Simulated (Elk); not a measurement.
**CuAgO2: cost and accuracy of the functional**

Aim: see how far moments and order energies of CuAgO2 move with the functional, and what each set costs.

Calculated with Elk 11.2.3 (patched build); several functionals; all-electron APW+lo, Dirac cores, scalar-relativistic bands.

## Step 1: The starting structure

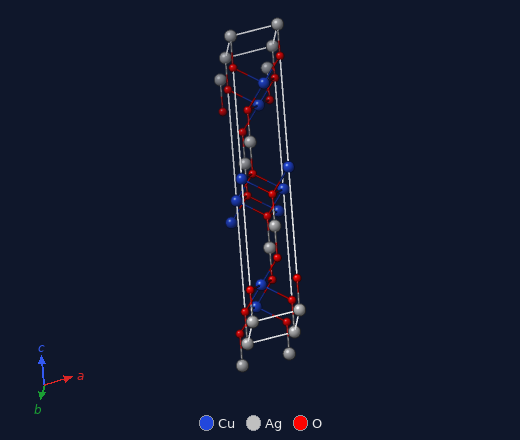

The starting structure, seen from a free direction (copper blue, silver light grey, oxygen red). 1×2×1 cells are drawn. This picture shows the conventional cell, with its axes. Some periodic images of atoms are drawn too.

## Step 2: Set 1 (LDA (Perdew-Wang)), start ferro +

Each set takes another functional on the same cell and mesh.

The last three numbers of an atom's line are a seed field in its sphere. It points against the wanted moment and shrinks by the factor reducebf each loop.

The input, elk.in:

```
tasks
  0

xctype
  3

rgkmax
  7.0

nempty
  14

swidth
  0.005

reducebf
  0.6

epsengy
  1e-05

maxscl
  100

lmaxi
  2

spinpol
  .true.

sppath
  './'

avec
  2.87153427754 1.65788108808 11.71000288566
  -2.87153427754 1.65788108808 11.71000288566
  0.00000000000 -3.31576217616 11.71000288566

atoms
  3
  'Cu.in'
  1
  0.5000000000 0.5000000000 0.5000000000   0.000000 0.000000 -0.150000
  'Ag.in'
  1
  0.0000000000 0.0000000000 0.0000000000   0.000000 0.000000 0.000000
  'O.in'
  2
  0.1112000000 0.1112000000 0.1112000000   0.000000 0.000000 0.000000
  0.8888000000 0.8888000000 0.8888000000   0.000000 0.000000 0.000000

ngridk
  8 8 8

dft+u
  1 1
  1 2 0.209471 0.033074
```

Command:

```sh
> OMP_NUM_THREADS=4 elk
```

Numbers of over 12 decimals in the logs are rounded to 6 here.

Output:

```text
Warning(gndstate): core states of species 1 leak from the muffin-tin :   0.2945732607E-03
Warning(gndstate): forces or DFT+U at lmaxo under 8 : 6
  [figures from our tests cut]: type lmaxo 8 and lmaxapw 10

--- INFO.OUT ---
┌─────────────────────────┐
│ Elk code version 11.2.3 │
└─────────────────────────┘

All units are atomic (Hartree, Bohr, etc.)

┌─────────────────────────────────────────────────┐
│ Ground-state run starting from atomic densities │
└─────────────────────────────────────────────────┘

Lattice vectors :
   2.871534278       1.657881088       11.71000289
  -2.871534278       1.657881088       11.71000289
   0.000000000      -3.315762176       11.71000289

Species : 1 (Cu)
 parameters loaded from : Cu.in
 name : copper
 nuclear charge    :   -29.00000000
 electronic charge :    29.00000000
 atomic mass :    115837.2717
 muffin-tin radius :    2.290354524
 number of radial points in muffin-tin :    497
 inner part over the whole radius :   0.9718964300E-02
 number on inner part of muffin-tin    :    350
 approximate nuclear radius :   0.7406004541E-04
 number of mesh points to nuclear radius :    169
 atomic positions (lattice), magnetic fields (Cartesian) :
  1 :   0.00000000  0.00000000  0.00000000    0.00000000  0.00000000 -0.15000000

Species : 2 (Ag)
 parameters loaded from : Ag.in
 name : silver
 nuclear charge    :   -47.00000000
 electronic charge :    47.00000000
 atomic mass :    196631.6998
 muffin-tin radius :    2.278815478
 number of radial points in muffin-tin :    597
 inner part over the whole radius :   0.9982940056E-02
 number on inner part of muffin-tin    :    424
 approximate nuclear radius :   0.8648227117E-04
 number of mesh points to nuclear radius :    215
 atomic positions (lattice), magnetic fields (Cartesian) :
  1 :   0.50000000  0.50000000  0.50000000    0.00000000  0.00000000  0.00000000

Species : 3 (O)
 parameters loaded from : O.in
 name : oxygen
 nuclear charge    :   -8.000000000
 electronic charge :    8.000000000
 atomic mass :    29165.12205
 muffin-tin radius :    1.505565964
 number of radial points in muffin-tin :    297
 inner part over the whole radius :   0.9780572261E-02
 number on inner part of muffin-tin    :    203
 approximate nuclear radius :   0.5115538663E-04
 number of mesh points to nuclear radius :     88
 atomic positions (lattice), magnetic fields (Cartesian) :
  1 :  -0.38880000 -0.38880000 -0.38880000    0.00000000  0.00000000  0.00000000
  2 :   0.38880000  0.38880000  0.38880000    0.00000000  0.00000000  0.00000000

Total number of atoms per unit cell :    4
Total muffin-tin volume :    128.4864303
 ratio of muffin-tin to unit cell volume :   0.3841330095

Spin treatment :
 spin-polarised
 global magnetic field (Cartesian) :    0.000000000       0.000000000       0.000000000
 collinear magnetisation in z-direction

Number of Bravais lattice symmetries :   12
Number of crystal symmetries         :   12
Crystal has inversion symmetry
Real symmetric eigensolver will be used

k-point grid :      8     8     8
k-point offset :    0.000000000       0.000000000       0.000000000
k-point set is reduced with full crystal symmetry group
Total number of k-points :       65

Muffin-tin radius times maximum |G+k| :    7.000000000
 using average radius
Maximum |G+k| for APW functions       :    3.693784266
Maximum (1/2)|G+k|²                   :    6.822021102
Maximum |G| for potential and density :    12.00000000
Constant for pseudocharge density :    7
 order of it for each species :   14  14  14
 order of it for pair densities of each species (exact exchange by exxq0 0: 14) :   14  14   5
Radial integration step length :    1

G-vector grid sizes :     48    48    48
Number of G-vectors :     9681

Maximum angular momentum used for
 APW functions            :    8
 outer part of muffin-tin :    6
 inner part of muffin-tin :    2

Number of empty states         :     56
Total number of valence states :    162
Total number of core states    :     44

Third-order local-orbitals added for an l without core states : T
Total number of local-orbitals :     56

Exchange-correlation functional :      3     0     0
 Perdew-Wang/Ceperley-Alder, Phys. Rev. B 45, 13244 (1992)
 gradient requirement :    0
 local density approximation (LDA)

DFT+U calculation
 fully localised limit (FLL)
 see Phys. Rev. B 52, R5467 (1995)
 species : 1 (Cu), l = 2, U =   0.20947100, J =   0.03307400

Smearing type :    3
 Fermi-Dirac
Smearing width :   0.5000000000E-02
Effective electronic temperature (K) :    1578.875124

Mixing type :    3
 Broyden mixing, J. Phys. A: Math. Gen. 17, L317 (1984)

Kohn-Sham potential initialised from atomic data

┌──────────────────────────────┐
│ Self-consistent loop started │
└──────────────────────────────┘

┌─────────────────┐
│ Loop number : 1 │
└─────────────────┘

Energies :
 Fermi                       :     0.151652
 sum of occupied eigenvalues :     -4209.4766803221
 electron kinetic            :      7367.6713279577
 core electron kinetic       :      6968.3029415809
 Coulomb                     :     -14256.772880860
 Coulomb potential           :     -11308.623002475
 nuclear-nuclear             :     -872.83197280656
 electron-nuclear            :     -15481.137128667
 Hartree                     :      2097.1962206139
 Madelung                    :     -8602.4613796220
 xc potential                :     -268.38415388881
 xc effective B-field        :    -0.119917
 external B-field            :      0.000000
 exchange                    :     -216.25720846223
 correlation                 :     -8.125316
 DFT+U                       :     0.587899
 electron entropic           :    -0.71905687894162E-02
 total energy                :     -7112.9033691100
 (external B-field energy excluded from total)

Density of states at Fermi energy :    90.31412284
 (states/Hartree/unit cell)

Estimated indirect band gap :   0.3160975495E-03
 from k-point 14 to k-point 30
Estimated direct band gap   :   0.2754389246E-02
 at k-point 60

Charges :
 core                        :    44.00000000
 valence                     :    48.00000000
 interstitial                :    5.662214375
 muffin-tins (core leakage)
  species : 1 (Cu)
   atom 1                    :    26.28464738     (  0.3439901163E-03)
  species : 2 (Ag)
   atom 1                    :    45.06139432     ( -0.5127916211E-05)
  species : 3 (O)
   atom 1                    :    7.495871965     ( -0.3934498439E-05)
   atom 2                    :    7.495871965     ( -0.3934498439E-05)
 total in muffin-tins        :    86.33778562
 total calculated charge     :    91.99563598
 total charge                :    92.00000000
 error                       :   0.4364021897E-02

Moments :
 interstitial                :  -0.3929419699E-01
 muffin-tins
  species : 1 (Cu)
   atom 1                    :    2.230550964
  species : 2 (Ag)
   atom 1                    :  -0.2162911816E-01
  species : 3 (O)
   atom 1                    :   0.5925451520E-01
   atom 2                    :   0.5925451520E-01
 total in muffin-tins        :    2.327430876
 total moment                :    2.288136679

[... earlier loops left out ...]

┌──────────────────┐
│ Loop number : 33 │
└──────────────────┘

Energies :
 Fermi                       :     0.157781
 sum of occupied eigenvalues :     -4206.5803733628
 electron kinetic            :      7384.6072230177
 core electron kinetic       :      6968.7409285139
 Coulomb                     :     -14274.180172345
 Coulomb potential           :     -11292.393582348
 nuclear-nuclear             :     -872.83197280656
 electron-nuclear            :     -15532.144447255
 Hartree                     :      2130.7962477164
 Madelung                    :     -8627.9833811711
 xc potential                :     -298.75856798440
 xc effective B-field        :    -0.35446050824312E-01
 external B-field            :      0.000000
 exchange                    :     -217.37768127153
 correlation                 :     -8.156578
 DFT+U                       :     0.745257
 electron entropic           :    -0.27214031377711E-02
 total energy                :     -7114.3646727131
 (external B-field energy excluded from total)

Density of states at Fermi energy :    31.31039832
 (states/Hartree/unit cell)

Estimated indirect band gap :   0.9603100866E-03
 from k-point 42 to k-point 20
Estimated direct band gap   :   0.9770845061E-02
 at k-point 44

Charges :
 core                        :    44.00000000
 valence                     :    48.00000000
 interstitial                :    5.457920504
 muffin-tins (core leakage)
  species : 1 (Cu)
   atom 1                    :    27.94684998     (  0.2945732607E-03)
  species : 2 (Ag)
   atom 1                    :    45.13449214     ( -0.5129192832E-05)
  species : 3 (O)
   atom 1                    :    6.730368688     ( -0.3932176786E-05)
   atom 2                    :    6.730368688     ( -0.3932176786E-05)
 total in muffin-tins        :    86.54207950
 total calculated charge     :    91.99635175
 total charge                :    92.00000000
 error                       :   0.3648245165E-02

Moments :
 interstitial                :   0.1319861477
 muffin-tins
  species : 1 (Cu)
   atom 1                    :   0.8348277881
  species : 2 (Ag)
   atom 1                    :   0.6027644971E-01
  species : 3 (O)
   atom 1                    :   0.3638404384
   atom 2                    :   0.3638404384
 total in muffin-tins        :    1.622785115
 total moment                :    1.754771262

┌──────────────────────────────┐
│ Self-consistent loop stopped │
└──────────────────────────────┘

Warning : core states of species 1 leak from the muffin-tin :   0.2945732607E-03

Warning : forces or DFT+U at lmaxo under 8 : 6

Wrote STATE.OUT
```

Wall time 4.1 min (4 threads of Arm Neoverse V2, shared host); peak memory 0.27 GiB; 15 min of CPU time.

Spin moment in the muffin-tin sphere by atom:

```tsv
atom	spin moment in the muffin-tin sphere (μB)
Cu1	0.835
Ag2	0.060
O3	0.364
O4	0.364
```

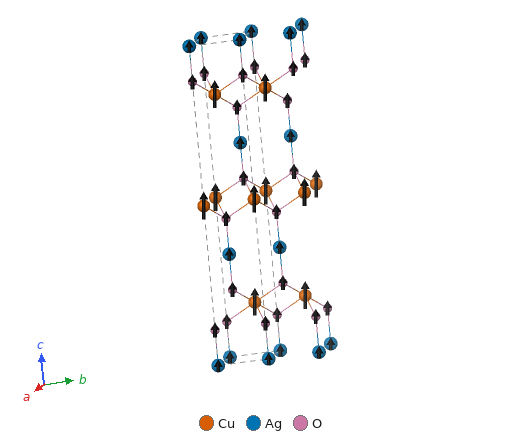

Spin moment in the muffin-tin sphere as arrows, the longest 0.835 μB. Up and down stand for the sign. Arrows give size and sign along the axis of quantisation, drawn up and down the page. Each arrow also spans its atom, so small moments look longer than they are. 1×2×1 conventional cells are drawn. Some periodic images of atoms are drawn too.

Numbers from this step:

- magnetization: 1.755 μB
- final state: ferromagnetic

After 33 cycles the largest moment stands at 0.835 μB.

## Step 3: Set 2 (PBE), start ferro +

elk.in: that of step 2 with these lines changed.

```diff
@@ -4,3 +4,3 @@
 xctype
-  3
+  20
```

Command:

```sh
> OMP_NUM_THREADS=4 elk
```

Output:

```text
Warning(linengy): could not find 2 linearisation energies in s.c. loop 7
Warning(linengy): could not find 2 linearisation energies in s.c. loop 8
Warning(linengy): could not find 1 linearisation energies in s.c. loop 9
Warning(gndstate): core states of species 1 leak from the muffin-tin :   0.2797855819E-03
Warning(gndstate): forces or DFT+U at lmaxo under 8 : 6
  [figures from our tests cut]: type lmaxo 8 and lmaxapw 10

--- INFO.OUT ---
┌─────────────────────────┐
│ Elk code version 11.2.3 │
└─────────────────────────┘

All units are atomic (Hartree, Bohr, etc.)

┌─────────────────────────────────────────────────┐
│ Ground-state run starting from atomic densities │
└─────────────────────────────────────────────────┘

Lattice vectors :
   2.871534278       1.657881088       11.71000289
  -2.871534278       1.657881088       11.71000289
   0.000000000      -3.315762176       11.71000289

Species : 1 (Cu)
 muffin-tin radius :    2.290354524
 atomic positions (lattice), magnetic fields (Cartesian) :
  1 :   0.00000000  0.00000000  0.00000000    0.00000000  0.00000000 -0.15000000

Species : 2 (Ag)
 muffin-tin radius :    2.278815478
 atomic positions (lattice), magnetic fields (Cartesian) :
  1 :   0.50000000  0.50000000  0.50000000    0.00000000  0.00000000  0.00000000

Species : 3 (O)
 muffin-tin radius :    1.505565964
 atomic positions (lattice), magnetic fields (Cartesian) :
  1 :  -0.38880000 -0.38880000 -0.38880000    0.00000000  0.00000000  0.00000000
  2 :   0.38880000  0.38880000  0.38880000    0.00000000  0.00000000  0.00000000

Total number of atoms per unit cell :    4
Total muffin-tin volume :    128.4864303
 ratio of muffin-tin to unit cell volume :   0.3841330095

Spin treatment :
 spin-polarised
[...]
Hartree                     :      2132.1646228742
 Madelung                    :     -8634.2785692323
 xc potential                :     -304.68145616431
 xc effective B-field        :    -0.46507667475923E-01
 external B-field            :      0.000000
 exchange                    :     -229.61539150975
 correlation                 :     -4.450332
 DFT+U                       :     0.743322
 electron entropic           :    -0.21410492120127E-02
 total energy                :     -7122.6812031260
 (external B-field energy excluded from total)

Density of states at Fermi energy :    24.48293345
 (states/Hartree/unit cell)

Estimated indirect band gap :   0.2760037032E-03
 from k-point 36 to k-point 46
Estimated direct band gap   :   0.1423817211E-01
 at k-point 44

Charges :
 core                        :    44.00000000
 valence                     :    48.00000000
 interstitial                :    5.408273691
 muffin-tins (core leakage)
  species : 1 (Cu)
   atom 1                    :    27.89740499     (  0.2797855819E-03)
  species : 2 (Ag)
   atom 1                    :    45.15384153     ( -0.2881181871E-06)
  species : 3 (O)
   atom 1                    :    6.770239893     (  0.8223592673E-07)
   atom 2                    :    6.770239893     (  0.8223592673E-07)
 total in muffin-tins        :    86.59172631
 total calculated charge     :    91.99625504
 total charge                :    92.00000000
 error                       :   0.3744960805E-02

Moments :
 interstitial                :  -0.1349673570
 muffin-tins
  species : 1 (Cu)
   atom 1                    :  -0.9028018759
  species : 2 (Ag)
   atom 1                    :  -0.6021735716E-01
  species : 3 (O)
   atom 1                    :  -0.3645871030
   atom 2                    :  -0.3645871030
 total in muffin-tins        :   -1.692193439
 total moment                :   -1.827160796

┌──────────────────────────────┐
│ Self-consistent loop stopped │
└──────────────────────────────┘

Warning : core states of species 1 leak from the muffin-tin :   0.2797855819E-03

Warning : forces or DFT+U at lmaxo under 8 : 6

Wrote STATE.OUT
```

Elapsed: 15 min, on 4 threads; peak memory 0.46 GiB; 56 min of CPU time.

Spin moment in the muffin-tin sphere by atom:

```tsv
atom	spin moment in the muffin-tin sphere (μB)
Cu1	-0.903
Ag2	-0.060
O3	-0.365
O4	-0.365
```

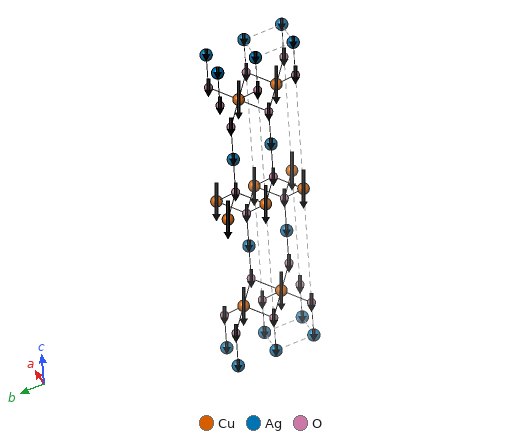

Spin moment in the muffin-tin sphere as arrows, the longest 0.903 μB. Up and down stand for the sign. Arrows give size and sign along the axis of quantisation, drawn up and down the page. Each arrow also spans its atom, so small moments look longer than they are. 1×2×1 conventional cells are drawn. Some periodic images of atoms are drawn too.

This step gave:

```
magnetization : -1.827 μB
final state   : ferromagnetic
```

The seeded moments ended reversed as a whole, which leaves the pattern as it was.

The largest moment moves by +0.07 μB from set 1, at 3.6 times its CPU time.

## Step 4: Set 3 (PBEsol), start ferro +

elk.in: that of step 3 with these lines changed.

```diff
@@ -4,3 +4,3 @@
 xctype
-  20
+  22
```

Command:

```sh
> OMP_NUM_THREADS=4 elk
```

Output:

```text
Warning(linengy): could not find 2 linearisation energies in s.c. loop 7
Warning(linengy): could not find 2 linearisation energies in s.c. loop 8
Warning(linengy): could not find 1 linearisation energies in s.c. loop 9
Warning(gndstate): core states of species 1 leak from the muffin-tin :   0.2875472671E-03
Warning(gndstate): forces or DFT+U at lmaxo under 8 : 6
  [figures from our tests cut]: type lmaxo 8 and lmaxapw 10

--- INFO.OUT ---
┌─────────────────────────┐
│ Elk code version 11.2.3 │
└─────────────────────────┘

[...]
Moments :
 interstitial                :  -0.1315772660
 muffin-tins
  species : 1 (Cu)
   atom 1                    :  -0.8793935432
  species : 2 (Ag)
   atom 1                    :  -0.6005111967E-01
  species : 3 (O)
   atom 1                    :  -0.3667784427
   atom 2                    :  -0.3667784427
 total in muffin-tins        :   -1.673001548
 total moment                :   -1.804578814

┌──────────────────────────────┐
│ Self-consistent loop stopped │
└──────────────────────────────┘

Warning : core states of species 1 leak from the muffin-tin :   0.2875472671E-03

Warning : forces or DFT+U at lmaxo under 8 : 6

Wrote STATE.OUT

[key lines of the parts left out:]
total energy                :     -7118.3436248421
```

The job ended after 13 min (4 threads; peak memory 0.44 GiB).

Read from the output:

| Quantity | Value |
| --- | --- |
| magnetization | -1.805 μB |
| final state | ferromagnetic |
| largest moment | 0.8794 μB |

The seeded moments ended reversed as a whole, which leaves the pattern as it was.

The largest moment moves by -0.02 μB from set 2, at 0.89 times its CPU time.

## Step 5: Set 4 (revPBE), start ferro +

elk.in: that of step 4 with these lines changed.

```diff
@@ -4,3 +4,3 @@
 xctype
-  22
+  21
```

Command:

```sh
> OMP_NUM_THREADS=4 elk
```

Output:

```text
Warning(linengy): could not find 2 linearisation energies in s.c. loop 7
Warning(linengy): could not find 2 linearisation energies in s.c. loop 8
Warning(linengy): could not find 2 linearisation energies in s.c. loop 9
Warning(gndstate): core states of species 1 leak from the muffin-tin :   0.2768255982E-03
Warning(gndstate): forces or DFT+U at lmaxo under 8 : 6
  [figures from our tests cut]: type lmaxo 8 and lmaxapw 10

--- INFO.OUT ---
┌─────────────────────────┐
│ Elk code version 11.2.3 │
└─────────────────────────┘

[...]
Moments :
 interstitial                :  -0.1331201392
 muffin-tins
  species : 1 (Cu)
   atom 1                    :  -0.9101980345
  species : 2 (Ag)
   atom 1                    :  -0.6070994653E-01
  species : 3 (O)
   atom 1                    :  -0.3681681489
   atom 2                    :  -0.3681681489
 total in muffin-tins        :   -1.707244279
 total moment                :   -1.840364418

┌──────────────────────────────┐
│ Self-consistent loop stopped │
└──────────────────────────────┘

Warning : core states of species 1 leak from the muffin-tin :   0.2768255982E-03

Warning : forces or DFT+U at lmaxo under 8 : 6

Wrote STATE.OUT

[key lines of the parts left out:]
total energy                :     -7123.1205411329
```

Run time: 15 min. Hardware: 4 threads; peak memory 0.45 GiB.

This step gave:

* magnetization: -1.840 μB
* final state: ferromagnetic
* largest moment: 0.9102 μB

The seeded moments ended reversed as a whole, which leaves the pattern as it was.

The largest moment moves by +0.03 μB from set 3, at 1.1 times its CPU time.

[end of part 1 of 2]

[Logs and program files are shortened in this print: banners, set-up blocks, solver, clock and traceback lines can be left out without a mark of their own.]

[Logs are printed without paths, hosts, clocks, repeated set-up lines and the standing remarks that a program may print on its own settings, such as how far it seeks lower states.]

[Hosts, paths, dates, database ids (printed as entryN), source tags and the programs' standing remarks are cut or masked in the printed files.]

[Where a cell is said to come from a database of computed structures, the database is the Materials Project.]
